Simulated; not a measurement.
# InP under uniaxial strain along [110]

How do the gap, the valleys and the masses of InP change under stress along [110]? The cell was relaxed beforehand at this level; its volume lies 2.3 % over that of the starting entry.

Main program and level: unnamed code; DFT r2SCAN, spin-orbit coupling, plane waves, PAW; PAW set soft_1.

The database entry behind the starting cell differs from later determinations by our own check (0.1 to 0.3 % short, probably kX units), so it need not match the best structure at ambient conditions.

## 1. Starting point

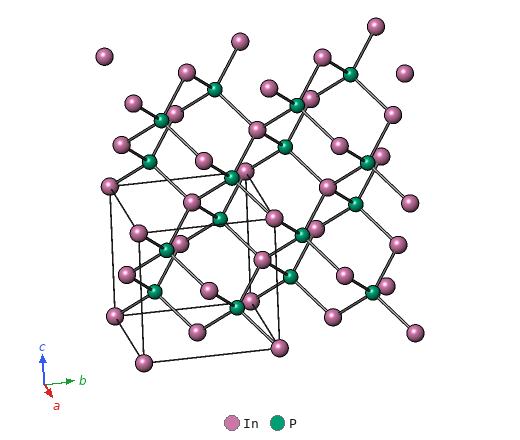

The starting structure, seen slightly off an axis (indium pink, phosphorus teal). 1×2×2 cells are drawn. This picture shows the conventional cell, with its axes. Bonds to atoms that aren't drawn are left out. Some periodic images of atoms are drawn too.

As a file:

```cif
data_structure
_symmetry_space_group_name_H-M 'P 1'
_symmetry_Int_Tables_number 1
_cell_length_a 4.1761
_cell_length_b 4.1761
_cell_length_c 4.1761
_cell_angle_alpha 60.000
_cell_angle_beta 60.000
_cell_angle_gamma 60.000
_cell_volume 51.50
loop_
_atom_site_label
_atom_site_type_symbol
_atom_site_fract_x
_atom_site_fract_y
_atom_site_fract_z
_atom_site_occupancy
In1 In 0.00000 0.00000 0.00000 1
P2 P 0.75000 0.75000 0.75000 1
```

## 2. Tight relaxation

The runs that follow take small differences, which need a base closer to rest than an ordinary relaxation gives.

Input file input.yaml:

```yaml
crystal:
  lattice:
    - [0.0, 2.9529188132, 2.9529188132]
    - [2.9529188132, 0.0, 2.9529188132]
    - [2.9529188132, 2.9529188132, 0.0]
  atoms:
    - { symbol: In, position: [0.0, 0.0, 0.0] }
    - { symbol: P, position: [0.75, 0.75, 0.75] }
kpoints:
  mp_grid: { grid: [6, 6, 6] }
hamiltonian:
  xc: r2scan
  pseudopotentials: { kind: paw_fr, paw: { folder: soft_1 } }
scf:
  occupations: { method: fixed }
output:
  forces: true
  stress: true
  eigenvalues: true
magnetization:
  noncollinear: true
  spin_orbit: true
relax:
  adjacent_minimum: "off"
  f_tol: 0.001
  max_steps: 60
  cell: { stress_tol: 0.01 }
```

On the command line:

```bash
$ dft run input.yaml --threads 4 --pin off --max-ram 9216MiB --backend cpu --events-out ev --progress --plain --runs-dir out
```

Numbers of over 12 decimals in the logs are rounded to 6 here.

What it wrote:

```text
Engine: dft, x86_64-unknown-linux-gnu
Pseudopotentials: kind: paw_fr
Pseudopotential: In, paw, valence charge 13, recommended cutoff 500 eV (meta_gga), soft_1/In.paw
Pseudopotential: P, paw, valence charge 5, recommended cutoff 500 eV (meta_gga), soft_1/P.paw
Functional definition: r2SCAN
  parameter k0 = 0.174
  parameter k1 = 0.065
  parameter a1 = 4.9479
[...]
--- Relaxed structure (2 steps of the walk, 2 accepted, 1 SCFs on fresh bases) ---
  F+E_penalty+E_count = -6361.92528883 eV   max|allowed force component| = 9.252e-17 eV/Å   (the final SCF, on the basis selected at the relaxed cell)
  cell:  # Å, volume = 51.4865 Å³
    - [0, 2.952712, 2.952712]
    - [2.952712, 0, 2.952712]
    - [2.952712, 2.952712, 0]
  atoms:
    - { symbol: In, position: [0, 0, 0] }
    - { symbol: P, position: [0.75, 0.75, 0.75] }
[key lines of the parts left out:]
SCF converged after 5 iterations
Magnetization: |M| = 0.0000 μB,  M = (+0.0000, +0.0000, +0.0000) μB
Free energy (F): -6361.925289 eV
Fermi energy:    6.599194 eV
P = ⅓ Tr σ = 0.0028 GPa (0.028 kbar)
```

It took 32 s on 4 threads of Intel Xeon at 2.50GHz (Skylake/Cascade Lake), shared host; peak memory 0.63 GiB.

Little changed from the start: no atom moved by 0.005 Å and no cell edge by 0.1 %.

This step gave:

- free energy: -6361.9253 eV
- pressure: 0.002807 GPa
- energy per atom: -3180.9626 eV
- volume per atom: 25.74 Å³/atom
- VBM k: 0, 0, 0
- CBM k: 0, 0, 0
- gap on the ground-state mesh: 1.001 eV
- direct gap on the ground-state mesh: 1.001 eV

## 3. Cell, strain +0 %

A single point: the atoms stay put, and the electrons are solved self-consistently.

The unstrained member of the series.

input.yaml, the sections that differ from step 2:

```yaml
crystal:
  lattice:
    - [0.0, 2.9527121597, 2.9527121597]
    - [2.9527121597, 0.0, 2.9527121597]
    - [2.9527121597, 2.9527121597, 0.0]
  atoms:
    - { symbol: In, position: [0.0, 0.0, 0.0] }
    - { symbol: P, position: [0.75, 0.75, 0.75] }
scf:
  occupations: { method: gaussian, width: 0.02 }
# kpoints, hamiltonian, output, magnetization: as in step 2
# relax: removed
```

What it wrote:

```text
[...]
Crystal: 2 atoms, lattice volume = 51.486 Å³
Basis set: ecut = 500 eV, 1291 PW (Γ), exchange–correlation on 128×128×128 points (64 copies of the dense FFT grid, shifted against one another)
Bands: 26, of which v1, the nominal top of the filled ones, is band 18 counted from 1 (17 counted from 0)
[...]
k-point 0: bands = [... 14 lower, 6.5992, 6.5992, 6.5992, 6.5992, 7.5999, 7.5999, 10.6872, 10.6872, ... 4 higher]
  k-point 1: bands = [... 14 lower, 6.2255, 6.2255, 6.2982, 6.3109, 8.6639, 8.6639, 11.1936, 11.1936, ... 4 higher]
  k-point 2: bands = [... 14 lower, 5.7391, 5.7391, 5.8332, 5.8443, 8.5249, 8.5249, 11.6633, 11.6633, ... 4 higher]
  k-point 15: bands = [... 14 lower, 3.6741, 3.7485, 3.8039, 3.8483, 10.1021, 10.1601, 10.4784, 10.4895, ... 4 higher]
[key lines of the parts left out:]
SCF converged after 7 iterations
Magnetization: |M| = 0.0000 μB,  M = (+0.0000, +0.0000, +0.0000) μB
Free energy (F): -6361.925289 eV
Fermi energy:    7.099686 eV
P = ⅓ Tr σ = 0.0028 GPa (0.028 kbar)
```

Elapsed: 11 s, on 4 threads; peak memory 0.61 GiB.

The pressure is 0.00 GPa.

The run ends at a pressure of 0.00 GPa.

## 4. Band edges, strain +0 %

The curvature is taken from levels at small steps around each extremum, in 13 directions and at two step lengths.

input.yaml, the sections that differ from step 3:

```yaml
scf:
  occupations: { method: gaussian, width: 0.01 }
  n_extra_bands: 16
output:
  eigenvalues: true
  eigenstates:
    kpoints:
      - [0.0, 0.0, 0.0]
      - [0.0, 0.00375951, 0.00375951]
      - [0.00375951, 0.0, 0.00375951]
      - [0.00375951, 0.00375951, 0.0]
      - [0.002658375, 0.002658375, 0.00531675]
      - [-0.002658375, 0.002658375, 0.0]
      - [0.002658375, 0.00531675, 0.002658375]
      - [-0.002658375, 0.0, 0.002658375]
      [... 151 more points cut here ...]
checkpoint:
  read: start.run
  write: ck
  compress: false
  write_wavefunctions: false
  write_every: 100000
# crystal, kpoints, hamiltonian, magnetization: as in step 3
```

What it wrote:

```text
[...]
Crystal: 2 atoms, lattice volume = 51.486 Å³
Basis set: ecut = 500 eV, 1291 PW (Γ), exchange–correlation on 128×128×128 points (64 copies of the dense FFT grid, shifted against one another)
Bands: 34, of which v1, the nominal top of the filled ones, is band 18 counted from 1 (17 counted from 0)
Symmetry: 24 space group operations + 24 with time reversal
[...]
k-point 0: bands = [... 14 lower, 6.5992, 6.5992, 6.5992, 6.5992, 7.6000, 7.6000, 10.6872, 10.6872, ... 12 higher]
  k-point 1: bands = [... 14 lower, 6.2255, 6.2255, 6.2982, 6.3109, 8.6639, 8.6639, 11.1936, 11.1936, ... 12 higher]
  k-point 2: bands = [... 14 lower, 5.7391, 5.7391, 5.8332, 5.8443, 8.5249, 8.5249, 11.6633, 11.6633, ... 12 higher]
  k-point 15: bands = [... 14 lower, 3.6741, 3.7485, 3.8040, 3.8483, 10.1021, 10.1601, 10.4784, 10.4896, ... 12 higher]
[key lines of the parts left out:]
SCF converged after 2 iterations
Magnetization: |M| = 0.0000 μB,  M = (+0.0000, +0.0000, +0.0000) μB
Free energy (F): -6361.925289 eV
Fermi energy:    7.099601 eV
```

The job ended after 42 s (4 threads; peak memory 0.73 GiB).

Principal masses from central differences at 0.008 and 0.03 1/Å; none where several bands meet, where no mass tensor could be fitted or where the gap at the point is too small for a parabola. Band extrema:

```
      band  point  k1  k2    k3  valleys in the zone  degeneracy  E - E_VBM (eV)  direct gap there (eV)  m1 (m_e)  m2 (m_e)  m3 (m_e)  DOS mass of one valley (m_e)  conductivity mass (m_e)  non-parabolicity (1/eV)
conduction      Γ   0   0     0                    1           2           1.001                  1.001    0.0734    0.0734    0.0734                        0.0734                   0.0734                      1.1
conduction      L   0   0  -0.5                    4           2           1.766                  2.721     0.145     0.145      2.07                         0.352                     0.21                        -
   valence      Γ   0   0     0                    1           4               0                  1.001         -         -         -                             -                        -                        -
```

The gap is 1.001 eV.

## 5. Cell, strain -0.5 %

The strain along the axis is imposed. The two axes across it are adjusted in a few runs until their stresses vanish, with the ions relaxed where symmetry leaves them free; the last run is shown.

The cell differs from the one that the last finished run ended in (c 4.176 → 4.155 Å).

input.yaml, the sections that differ from step 4:

```yaml
crystal:
  lattice:
    - [-0.0075370217, 2.9454856207, 2.9606814424]
    - [2.9454856207, -0.0075370217, 2.9606814424]
    - [2.9379485989, 2.9379485989, 0.0]
  atoms:
    - { symbol: In, position: [0.0, 0.0, 0.0] }
    - { symbol: P, position: [0.75, 0.75, 0.75] }
scf:
  occupations: { method: gaussian, width: 0.02 }
output:
  forces: true
  stress: true
  eigenvalues: true
relax:
  adjacent_minimum: "off"
  f_tol: 0.001
  max_steps: 60
# kpoints, hamiltonian, magnetization: as in step 4
# checkpoint: removed
```

What it wrote:

```text
[...]
k-point 45: bands = [... 14 lower, 4.2171, 4.2171, 4.3251, 4.3251, 8.6473, 8.6473, 9.1695, 9.1695, ... 4 higher]
--- Relaxed structure (3 steps of the walk, 3 accepted, 0 SCFs on fresh bases) ---
  F+E_penalty+E_count = -6361.92490974 eV   max|allowed force component| = 6.868e-5 eV/Å
  atoms:
    - { symbol: In, position: [0.000420956, 0.000420956, -0.000420956] }
    - { symbol: P, position: [0.749579, 0.749579, 0.750421] }
[key lines of the parts left out:]
SCF converged after 2 iterations
Magnetization: |M| = 0.0000 μB,  M = (+0.0000, +0.0000, +0.0000) μB
Free energy (F): -6361.924910 eV
Fermi energy:    7.141195 eV
P = ⅓ Tr σ = 0.1546 GPa (1.546 kbar)
```

Run time: 72 s. Hardware: 4 threads; peak memory 0.73 GiB; 3.3 min of CPU time.

Hardly anything moved in the relaxation; the energy changed by under 0.2 meV an atom.

With a free strain of +0.01 % and +0.27 %, built into this cell, the stress on the free axes is gone.

## 6. Band edges, strain -0.5 %

Input file input.yaml:

```yaml
crystal:
  lattice:
    - [-0.0075370217, 2.9454856207, 2.9606814424]
    - [2.9454856207, -0.0075370217, 2.9606814424]
    - [2.9379485989, 2.9379485989, 0.0]
  atoms:
    - { symbol: In, position: [0.0004209556, 0.0004209556, -0.0004209556] }
    - { symbol: P, position: [0.7495790444, 0.7495790444, 0.7504209556] }
kpoints:
  mp_grid: { grid: [6, 6, 6] }
hamiltonian:
  xc: r2scan
  pseudopotentials: { kind: paw_fr, paw: { folder: soft_1 } }
scf:
  occupations: { method: gaussian, width: 0.01 }
  n_extra_bands: 16
output:
  eigenvalues: true
  eigenstates:
    kpoints:
      - [0.0, 0.0, 0.0]
      - [-9.596e-06, 0.003750309, 0.003740712]
      - [0.003750309, -9.596e-06, 0.003740712]
      - [0.003769657, 0.003769657, 0.0]
      - [0.002645083, 0.002645083, 0.005290166]
      - [-0.002658654, 0.002658654, 0.0]
      - [0.002658764, 0.005317419, 0.002645083]
      - [-0.002672336, -1.3681e-05, 0.002645083]
      [... 98 more points cut here ...]
magnetization:
  noncollinear: true
  spin_orbit: true
checkpoint:
  read: start.run
  write: ck
  compress: false
  write_wavefunctions: false
  write_every: 100000
```

What it wrote:

```text
[...]
Crystal: 2 atoms, lattice volume = 51.373 Å³
Basis set: ecut = 500 eV, 1315 PW (Γ), exchange–correlation on 128×128×128 points (64 copies of the dense FFT grid, shifted against one another)
Bands: 34, of which v1, the nominal top of the filled ones, is band 18 counted from 1 (17 counted from 0)
Symmetry: 4 space group operations + 4 with time reversal
[...]
k-point 0: bands = [... 14 lower, 6.6143, 6.6143, 6.6425, 6.6425, 7.6399, 7.6399, 10.7140, 10.7140, ... 12 higher]
  k-point 1: bands = [... 14 lower, 6.2445, 6.2449, 6.3174, 6.3303, 8.6879, 8.6881, 11.2045, 11.2392, ... 12 higher]
  k-point 2: bands = [... 14 lower, 5.7542, 5.7544, 5.8493, 5.8605, 8.5382, 8.5384, 11.6794, 11.6842, ... 12 higher]
  k-point 45: bands = [... 14 lower, 4.2171, 4.2171, 4.3251, 4.3251, 8.6473, 8.6473, 9.1695, 9.1695, ... 12 higher]
[key lines of the parts left out:]
SCF converged after 2 iterations
Magnetization: |M| = 0.0000 μB,  M = (+0.0000, +0.0000, +0.0000) μB
Free energy (F): -6361.924910 eV
Fermi energy:    7.141193 eV
```

Wall time 45 s (4 threads); peak memory 0.74 GiB; 2.5 min of CPU time.

Principal masses from central differences at 0.008 and 0.03 1/Å; none where several bands meet, where no mass tensor could be fitted or where the gap at the point is too small for a parabola; none for the valence maximum, since another band lies close below it and the curvature changes within a few kT or between the two step lengths. Band extrema:

```
      band  point  k1  k2  k3  valleys in the zone  degeneracy  E - E_VBM (eV)  direct gap there (eV)  m1 (m_e)  m2 (m_e)  m3 (m_e)  DOS mass of one valley (m_e)  conductivity mass (m_e)  non-parabolicity (1/eV)
conduction      Γ   0   0   0                    1           2          0.9974                 0.9974    0.0732    0.0744    0.0748                        0.0741                   0.0741                      1.1
   valence      Γ   0   0   0                    1           2               0                 0.9974         -         -         -                             -                        -                        -
```

The gap is 0.997 eV, -3 meV against the first member of the series.

## 7. Cell, strain +0.5 %

The cell differs from the one that the last finished run ended in (c 4.155 → 4.197 Å, α 60.2 → 59.8°, β 60.2 → 59.8°; other edges change by under 0.2 %).

input.yaml, the sections that differ from step 6:

```yaml
crystal:
  lattice:
    - [0.0075370217, 2.9599386988, 2.9447428771]
    - [2.9599386988, 0.0075370217, 2.9447428771]
    - [2.9674757205, 2.9674757205, 0.0]
  atoms:
    - { symbol: In, position: [0.0, 0.0, 0.0] }
    - { symbol: P, position: [0.75, 0.75, 0.75] }
scf:
  occupations: { method: gaussian, width: 0.02 }
output:
  forces: true
  stress: true
  eigenvalues: true
relax:
  adjacent_minimum: "off"
  f_tol: 0.001
  max_steps: 60
# kpoints, hamiltonian, magnetization: as in step 6
# checkpoint: removed
```

What it wrote:

```text
[...]
Crystal: 2 atoms, lattice volume = 51.599 Å³
Basis set: ecut = 500 eV, 1331 PW (Γ), exchange–correlation on 128×128×128 points (64 copies of the dense FFT grid, shifted against one another)
Bands: 26, of which v1, the nominal top of the filled ones, is band 18 counted from 1 (17 counted from 0)
[...]
k-point 45: bands = [... 14 lower, 4.1383, 4.1383, 4.2457, 4.2457, 8.5605, 8.5605, 9.0496, 9.0496, ... 4 higher]
--- Relaxed structure (3 steps of the walk, 3 accepted, 0 SCFs on fresh bases) ---
  F+E_penalty+E_count = -6361.92491997 eV   max|allowed force component| = 6.789e-5 eV/Å
  atoms:
    - { symbol: In, position: [-0.000417945, -0.000417945, 0.000417945] }
    - { symbol: P, position: [0.750418, 0.750418, 0.749582] }
[key lines of the parts left out:]
SCF converged after 2 iterations
Magnetization: |M| = 0.0000 μB,  M = (+0.0000, +0.0000, +0.0000) μB
Free energy (F): -6361.924920 eV
Fermi energy:    7.072019 eV
P = ⅓ Tr σ = -0.1469 GPa (-1.469 kbar)
```

Run time: 64 s. Hardware: 4 threads; peak memory 0.73 GiB; 3.1 min of CPU time.

No atom moved by 0.005 Å in the relaxation.

With a free strain of -0.01 % and -0.27 %, built into this cell, the stress on the free axes is gone.

## 8. Band edges, strain +0.5 %

Input file input.yaml:

```yaml
crystal:
  lattice:
    - [0.0075370217, 2.9599386988, 2.9447428771]
    - [2.9599386988, 0.0075370217, 2.9447428771]
    - [2.9674757205, 2.9674757205, 0.0]
  atoms:
    - { symbol: In, position: [-0.000417945, -0.000417945, 0.000417945] }
    - { symbol: P, position: [0.750417945, 0.750417945, 0.749582055] }
kpoints:
  mp_grid: { grid: [6, 6, 6] }
hamiltonian:
  xc: r2scan
  pseudopotentials: { kind: paw_fr, paw: { folder: soft_1 } }
scf:
  occupations: { method: gaussian, width: 0.01 }
  n_extra_bands: 16
output:
  eigenvalues: true
  eigenstates:
    kpoints:
      - [0.0, 0.0, 0.0]
      - [9.596e-06, 0.003768711, 0.003778307]
      - [0.003768711, 9.596e-06, 0.003778307]
      - [0.003749363, 0.003749363, 0.0]
      - [0.002671667, 0.002671667, 0.005343334]
      - [-0.002658095, 0.002658095, 0.0]
      - [0.002657986, 0.005316081, 0.002671667]
      - [-0.002644414, 1.3681e-05, 0.002671667]
      [... 98 more points cut here ...]
magnetization:
  noncollinear: true
  spin_orbit: true
checkpoint:
  read: start.run
  write: ck
  compress: false
  write_wavefunctions: false
  write_every: 100000
```

What it wrote:

```text
[...]
Crystal: 2 atoms, lattice volume = 51.599 Å³
Basis set: ecut = 500 eV, 1331 PW (Γ), exchange–correlation on 128×128×128 points (64 copies of the dense FFT grid, shifted against one another)
Bands: 34, of which v1, the nominal top of the filled ones, is band 18 counted from 1 (17 counted from 0)
Symmetry: 4 space group operations + 4 with time reversal
[...]
k-point 0: bands = [... 14 lower, 6.5631, 6.5631, 6.5845, 6.5845, 7.5595, 7.5595, 10.6595, 10.6595, ... 12 higher]
  k-point 1: bands = [... 14 lower, 6.2067, 6.2070, 6.2795, 6.2921, 8.6395, 8.6398, 11.1438, 11.1826, ... 12 higher]
  k-point 2: bands = [... 14 lower, 5.7238, 5.7239, 5.8186, 5.8295, 8.5117, 8.5119, 11.6415, 11.6461, ... 12 higher]
  k-point 45: bands = [... 14 lower, 4.1383, 4.1383, 4.2457, 4.2457, 8.5605, 8.5605, 9.0496, 9.0496, ... 12 higher]
[key lines of the parts left out:]
SCF converged after 2 iterations
Magnetization: |M| = 0.0000 μB,  M = (+0.0000, +0.0000, +0.0000) μB
Free energy (F): -6361.924920 eV
Fermi energy:    7.072017 eV
```

Run time: 38 s. Hardware: 4 threads; peak memory 0.74 GiB; 2.4 min of CPU time.

Principal masses from central differences at 0.008 and 0.03 1/Å; none where several bands meet, where no mass tensor could be fitted or where the gap at the point is too small for a parabola; none for the valence maximum, since another band lies close below it and the curvature changes within a few kT or between the two step lengths. Band extrema:

```
      band  point  k1  k2  k3  valleys in the zone  degeneracy  E - E_VBM (eV)  direct gap there (eV)  m1 (m_e)  m2 (m_e)  m3 (m_e)  DOS mass of one valley (m_e)  conductivity mass (m_e)  non-parabolicity (1/eV)
conduction      Γ   0   0   0                    1           2          0.9749                 0.9749    0.0719    0.0723    0.0734                        0.0725                   0.0725                      1.1
   valence      Γ   0   0   0                    1           2               0                 0.9749         -         -         -                             -                        -                        -
```

The gap is 0.975 eV, -26 meV against the first member of the series.

(Part 1 of 3 ends here.)

[Launcher and loader lines and one remark on files are left out of these logs.]

[Logs are printed without paths, hosts, clocks, repeated set-up lines and the standing remarks that a program may print on its own settings, such as how far it seeks lower states.]

[Hosts, paths, dates, database ids (printed as entryN), source tags and the programs' standing remarks are cut or masked in the printed files.]
